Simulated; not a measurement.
# C₂H₃BCl₂: single points with varied inputs

Aim: run C₂H₃BCl₂ under a spread of inputs, and see what each costs and gives.

Method: the settings change from run to run; program: unnamed code, Gaussian basis.

## (1) The geometry

The structure was relaxed beforehand with PBE0-D4 in a triple-zeta def2 set.

SMILES `C=CB(Cl)Cl`, 8 atoms, charge 0, spin multiplicity 1.

Atoms are counted from 1 here; the program's logs count them from 0.

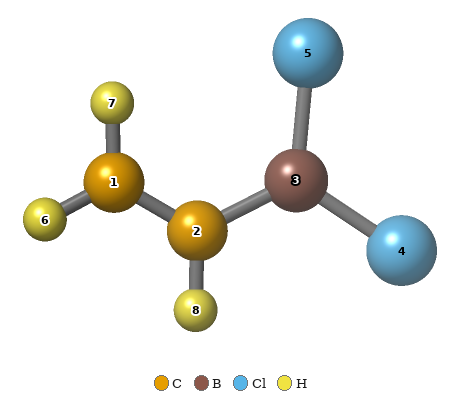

The geometry (carbon amber, boron brown, chlorine blue, hydrogen yellow); atoms are numbered from 1 in the order of the file.

## (2) B3LYP5/def2-mTZVP

This run has charge +1, multiplicity 2, coordinates scaled by 0.96, a grid of angular degree 23.

The input, in.yaml:

```yaml
crystal:
  periodic: [false, false, false]
  atoms:
    - {symbol: C, position_ang: [0.464748, 0.886381, 0.769930]}
    - {symbol: C, position_ang: [-0.055458, -0.246509, 0.475818]}
    - {symbol: B, position_ang: [-0.350947, -0.668334, -0.906922]}
    - {symbol: Cl, position_ang: [-1.033648, -2.176146, -1.194625]}
    - {symbol: Cl, position_ang: [-0.025874, 0.317132, -2.229950]}
    - {symbol: H, position_ang: [0.665339, 1.164259, 1.753972]}
    - {symbol: H, position_ang: [0.708205, 1.577242, 0.028683]}
    - {symbol: H, position_ang: [-0.283853, -0.908937, 1.249622]}
basis:
  gaussian: {orbitals: def2-mTZVP, final_grid: {core_spheres: 8, valence_spheres: 7, degree: 23}}
total_charge: 1
magnetization: {spin_polarized: true, initial_magnetization: 1}
hamiltonian: {xc: {name: B3LYP5}}
output: {forces: true}
```

The run is started by

```bash
$ dft run in.yaml --threads 4 --pin off --events-out ev --progress --plain --max-ram 10444MiB
```

Standard output:

```text
Functional definition: B3LYP5
  name "B3LYP5"
  cite "Stephens, Devlin, Chabalowski & Frisch, J. Phys. Chem. 98, 11623 (1994) doi:10.1021/j100096a001"
  cite "Becke, Phys. Rev. A 38, 3098 (1988) doi:10.1103/PhysRevA.38.3098"
  cite "Lee, Yang & Parr, Phys. Rev. B 37, 785 (1988) doi:10.1103/PhysRevB.37.785"
  cite "Vosko, Wilk & Nusair, Can. J. Phys. 58, 1200 (1980) doi:10.1139/p80-159"
  parameter a0 = 0.2
  parameter ax = 0.72
  parameter ac = 0.81
  exchange = (1 - a0 - ax)*slater_x + ax*b88_x + a0*exact_x
  correlation = (1 - ac)*vwn5_c + ac*lyp_c
1004 factors; integrals over basis functions are off by at most 1.1e-3 eV
mean field evaluation 1: about -27817.2027 eV, gradient 5.4e1 eV
mean field evaluation 2: about -27793.2652 eV, gradient 8.0e1 eV
mean field evaluation 4: about -27828.8324 eV, gradient 2.0e1 eV
mean field evaluation 8: about -27831.5476 eV, gradient 1.1e0 eV
mean field evaluation 16: about -27831.7821 eV, gradient 1.6e0 eV
mean field evaluation 32: about -27831.3501 eV, gradient 5.7e0 eV
mean field evaluation 64: about -27831.6637 eV, gradient 8.2e-1 eV
mean field -27831.80160396 eV, -1022.7998438729 hartree, gradient 5.5e-6 eV, S^2 0.756175; 9 other end points of the search recorded, 0 dependent functions left out
the calculation of the forces begins
reference -27831.80188943 eV, -1022.7998543636 hartree; 27, 26 occupied and 83, 84 virtual orbitals, 1004 factors
Total energy: -27831.80188943 eV, -1022.7998543636 hartree
Atom 0 at     0.464748     0.886381     0.769930 Å, force     2.196175     4.271758     1.269286 eV/Å
Atom 1 at    -0.055458    -0.246509     0.475818 Å, force    -1.718900    -4.126650    -0.364782 eV/Å
Atom 2 at    -0.350947    -0.668334    -0.906922 Å, force    -0.409761    -0.254190    -0.387046 eV/Å
Atom 3 at    -1.033648    -2.176146    -1.194625 Å, force    -0.756834    -2.088800    -0.458424 eV/Å
Atom 4 at    -0.025874     0.317132    -2.229950 Å, force     0.323159     1.389854    -1.893746 eV/Å
Atom 5 at     0.665339     1.164259     1.753972 Å, force     0.173409     0.652807     1.618708 eV/Å
Atom 6 at     0.708205     1.577242     0.028683 Å, force     0.640143     1.204711    -1.101646 eV/Å
Atom 7 at    -0.283853    -0.908937     1.249622 Å, force    -0.447391    -1.049490     1.317651 eV/Å
Dipole moment:     0.252872     0.425658     0.812007 e Å
```

It took 6 s on 4 threads of Arm Neoverse V1, shared host.

Largest force 4.968 eV/Å, ⟨S²⟩ 0.756.

## (3) r2SCAN50/def2-SVP

The input, in.yaml:

```yaml
crystal:
  periodic: [false, false, false]
  atoms:
    - {symbol: C, position_ang: [0.484112, 0.923313, 0.802010]}
    - {symbol: C, position_ang: [-0.057768, -0.256781, 0.495643]}
    - {symbol: B, position_ang: [-0.365570, -0.696181, -0.944710]}
    - {symbol: Cl, position_ang: [-1.076716, -2.266818, -1.244401]}
    - {symbol: Cl, position_ang: [-0.026952, 0.330345, -2.322864]}
    - {symbol: H, position_ang: [0.693062, 1.212770, 1.827054]}
    - {symbol: H, position_ang: [0.737714, 1.642960, 0.029878]}
    - {symbol: H, position_ang: [-0.295680, -0.946809, 1.301689]}
basis:
  gaussian: {orbitals: def2-SVP}
hamiltonian: {xc: {name: r2SCAN50}}
output: {forces: true}
```

Same command.

Standard output:

```text
Functional definition: r2SCAN50
  name "r2SCAN50"
  cite "Bursch, Neugebauer, Ehlert & Grimme, J. Chem. Phys. 156, 134105 (2022) doi:10.1063/5.0086040"
  cite "Furness, Kaplan, Ning, Perdew & Sun, J. Phys. Chem. Lett. 11, 8208 (2020) doi:10.1021/acs.jpclett.0c02405"
  cite "Furness, Kaplan, Ning, Perdew & Sun, J. Phys. Chem. Lett. 11, 9248 (2020) doi:10.1021/acs.jpclett.0c03077"
  parent r2scan
  parameter a = 0.5
  parameter k0 = 0.174
  parameter k1 = 0.065
  parameter a1 = 4.9479
  exchange = (1 - a)*r2scan_x(k0 = k0, k1 = k1, a1 = a1) + a*exact_x
  correlation = r2scan_c
910 factors; integrals over basis functions are off by at most 1.5e-3 eV
mean field evaluation 1: about -27829.9398 eV, gradient 2.9e1 eV
mean field evaluation 2: about -27830.9623 eV, gradient 2.1e1 eV
mean field evaluation 4: about -27832.1103 eV, gradient 1.6e0 eV
mean field evaluation 8: about -27832.5248 eV, gradient 8.8e-2 eV
mean field evaluation 16: about -27832.5249 eV, gradient 8.2e-5 eV
mean field -27832.52490281 eV, -1022.8264246152 hartree, gradient 8.2e-5 eV, S^2 0.000000; 0 other end points of the search recorded, 0 dependent functions left out
the calculation of the forces begins
reference -27832.52490727 eV, -1022.8264247790 hartree; 27, 27 occupied and 66, 66 virtual orbitals, 910 factors
Total energy: -27832.52490727 eV, -1022.8264247790 hartree
Atom 0 at     0.484112     0.923313     0.802010 Å, force    -0.080110    -0.167887    -0.073827 eV/Å
Atom 1 at    -0.057768    -0.256781     0.495643 Å, force     0.077807     0.157800     0.107335 eV/Å
Atom 2 at    -0.365570    -0.696181    -0.944710 Å, force    -0.030498    -0.053561    -0.091101 eV/Å
Atom 3 at    -1.076716    -2.266818    -1.244401 Å, force     0.039896     0.090168     0.007819 eV/Å
Atom 4 at    -0.026952     0.330345    -2.322864 Å, force    -0.007378    -0.031346     0.078351 eV/Å
Atom 5 at     0.693062     1.212770     1.827054 Å, force    -0.003202    -0.009425     0.009201 eV/Å
Atom 6 at     0.737714     1.642960     0.029878 Å, force    -0.001541     0.001003    -0.026241 eV/Å
Atom 7 at    -0.295680    -0.946809     1.301689 Å, force     0.005026     0.013247    -0.011537 eV/Å
Dipole moment:     0.118642     0.206710     0.350695 e Å
```

It took 2.1 s on 4 threads of Arm Neoverse V1, shared host.

Largest force 0.206 eV/Å, dipole 2.04 D.

## (4) wB97X-V/6-31G*

This run has coordinates scaled by 0.92, the search for lower states set to full.

The input, in.yaml:

```yaml
crystal:
  periodic: [false, false, false]
  atoms:
    - {symbol: C, position_ang: [0.445383, 0.849448, 0.737849]}
    - {symbol: C, position_ang: [-0.053147, -0.236238, 0.455992]}
    - {symbol: B, position_ang: [-0.336324, -0.640487, -0.869133]}
    - {symbol: Cl, position_ang: [-0.990579, -2.085473, -1.144849]}
    - {symbol: Cl, position_ang: [-0.024796, 0.303918, -2.137035]}
    - {symbol: H, position_ang: [0.637617, 1.115749, 1.680890]}
    - {symbol: H, position_ang: [0.678697, 1.511523, 0.027487]}
    - {symbol: H, position_ang: [-0.272026, -0.871064, 1.197554]}
basis:
  gaussian: {orbitals: "6-31G*"}
hamiltonian: {xc: {name: wB97X-V}}
scf: {lower_state_search: full}
```

Same command.

Standard output:

```text
Functional definition: wB97X-V
  name "wB97X-V"
  cite "Mardirossian & Head-Gordon, Phys. Chem. Chem. Phys. 16, 9904 (2014) doi:10.1039/C3CP54374A"
  cite "Becke, J. Chem. Phys. 107, 8554 (1997) doi:10.1063/1.475007"
  cite "Vydrov & Van Voorhis, J. Chem. Phys. 133, 244103 (2010) doi:10.1063/1.3521275"
  parameter omega = 0.3/bohr
  parameter cx = 0.167
  parameter cx1 = 0.603
  parameter cx2 = 1.194
  parameter css0 = 0.556
  parameter css1 = -0.257
  parameter cos0 = 1.219
  parameter cos1 = -1.850
  parameter b = 6.0
  parameter c = 0.01
  exchange = spin_sum(e_x_unif_sr(omega)*poly(b97_u_x, 1 - cx, cx1, cx2)) + cx*exact_x_sr(omega) + exact_x_lr(omega)
  correlation = spin_sum(e_c_pw_same_spin*poly(b97_u_same, css0, css1))
      + integral(e_c_pw_opposite_spin*poly(b97_u_opposite, cos0, cos1)) + vv10(b, c)
853 factors; integrals over basis functions are off by at most 8.8e-4 eV
219 factors; integrals over basis functions are off by at most 3.1e-6 eV
mean field evaluation 1: about -27836.3711 eV, gradient 3.1e1 eV
mean field evaluation 2: about -27836.5245 eV, gradient 3.1e1 eV
mean field evaluation 4: about -27838.6832 eV, gradient 1.5e0 eV
mean field evaluation 8: about -27838.6933 eV, gradient 5.1e-2 eV
mean field evaluation 16: about -27838.6933 eV, gradient 2.6e-5 eV
mean field -27838.69329706 eV, -1023.0531089228 hartree, gradient 2.6e-5 eV, S^2 0.000000; 0 other end points of the search recorded, 0 dependent functions left out
reference -27838.69329578 eV, -1023.0531088758 hartree; 27, 27 occupied and 62, 62 virtual orbitals, 853 factors
Total energy: -27838.69329578 eV, -1023.0531088758 hartree
```

Run time: 3.2 s. Hardware: 4 threads of Arm Neoverse V1, shared host.

## (5) wB97X/aug-cc-pVDZ

Set apart from the defaults: atoms shaken by 0.08 Å, a point charge of 2.00 e beside it, relativity set to scalar.

The input, in.yaml:

```yaml
crystal:
  periodic: [false, false, false]
  atoms:
    - {symbol: C, position_ang: [0.519869, 0.976126, 0.848618]}
    - {symbol: C, position_ang: [-0.110339, -0.310590, 0.556067]}
    - {symbol: B, position_ang: [-0.383725, -0.837223, -0.872479]}
    - {symbol: Cl, position_ang: [-1.010387, -2.277776, -1.243932]}
    - {symbol: Cl, position_ang: [0.137465, 0.499208, -2.307721]}
    - {symbol: H, position_ang: [0.725891, 1.090121, 1.716242]}
    - {symbol: H, position_ang: [0.813087, 1.741146, -0.020407]}
    - {symbol: H, position_ang: [-0.338035, -0.883278, 1.354999]}
basis:
  gaussian: {orbitals: aug-cc-pVDZ, point_charges: [{charge: 2.00, position_ang: [4.736, -0.214, -0.145]}]}
hamiltonian: {xc: {name: wB97X}, pseudopotentials: {relativity: scalar}}
output: {forces: true}
```

Same command.

Standard output:

```text
Functional definition: wB97X
  name "wB97X"
  cite "Chai & Head-Gordon, J. Chem. Phys. 128, 084106 (2008) doi:10.1063/1.2834918"
  cite "Becke, J. Chem. Phys. 107, 8554 (1997) doi:10.1063/1.475007"
  parameter omega = 0.3/bohr
  parameter cx = 0.157706
  parameter cx1 = 0.726479
  parameter cx2 = 1.04760
  parameter cx3 = -5.70635
  parameter cx4 = 13.2794
  parameter css1 = -4.33879
  parameter css2 = 18.2308
  parameter css3 = -31.7430
  parameter css4 = 17.2901
  parameter cos1 = 2.37031
  parameter cos2 = -11.3995
  parameter cos3 = 6.58405
  parameter cos4 = -3.78132
  # The coefficients of nought are those of the uniform gas.
  exchange = spin_sum(e_x_unif_sr(omega)*poly(b97_u_x, 1 - cx, cx1, cx2, cx3, cx4)) + cx*exact_x_sr(omega)
      + exact_x_lr(omega)
  correlation = spin_sum(e_c_pw_same_spin*poly(b97_u_same, 1, css1, css2, css3, css4))
      + integral(e_c_pw_opposite_spin*poly(b97_u_opposite, 1, cos1, cos2, cos3, cos4))
1491 factors; integrals over basis functions are off by at most 6.0e-4 eV
603 factors; integrals over basis functions are off by at most 9.1e-6 eV
mean field evaluation 1: about -27909.4246 eV, gradient 3.4e1 eV
mean field evaluation 2: about -27911.4029 eV, gradient 2.3e1 eV
mean field evaluation 4: about -27912.7570 eV, gradient 1.6e0 eV
mean field evaluation 8: about -27912.7838 eV, gradient 1.4e-1 eV
mean field evaluation 16: about -27912.7840 eV, gradient 3.2e-4 eV
mean field -27912.78404545 eV, -1025.7758937059 hartree, gradient 3.9e-5 eV, S^2 0.000000; 0 other end points of the search recorded, 0 dependent functions left out
the calculation of the forces begins
reference -27912.78396453 eV, -1025.7758907321 hartree; 27, 27 occupied and 123, 123 virtual orbitals, 1491 factors
Total energy: -27912.78396453 eV, -1025.7758907321 hartree
Relativity: scalar
Atom 0 at     0.519869     0.976126     0.848618 Å, force    -3.575461    -5.003231   -14.415548 eV/Å
Atom 1 at    -0.110339    -0.310590     0.556067 Å, force     3.294490     6.302993    -2.309975 eV/Å
Atom 2 at    -0.383725    -0.837223    -0.872479 Å, force     1.675848     5.049702    -0.850212 eV/Å
Atom 3 at    -1.010387    -2.277776    -1.243932 Å, force    -1.246574    -2.944433    -1.049028 eV/Å
Atom 4 at     0.137465     0.499208    -2.307721 Å, force    -0.477404    -2.011637     1.679506 eV/Å
Atom 5 at     0.725891     1.090121     1.716242 Å, force     2.624940     2.414721    11.821248 eV/Å
Atom 6 at     0.813087     1.741146    -0.020407 Å, force    -0.879382    -1.768513     2.108188 eV/Å
Atom 7 at    -0.338035    -0.883278     1.354999 Å, force    -0.894920    -2.127997     3.070882 eV/Å
Dipole moment:    -0.753758    -0.257044     0.424931 e Å
```

Run time: 6 s. Hardware: 4 threads of Arm Neoverse V1, shared host; peak memory 0.55 GiB.

Largest force 15.672 eV/Å, dipole 4.34 D.

(Part 1 of 2 ends here.)
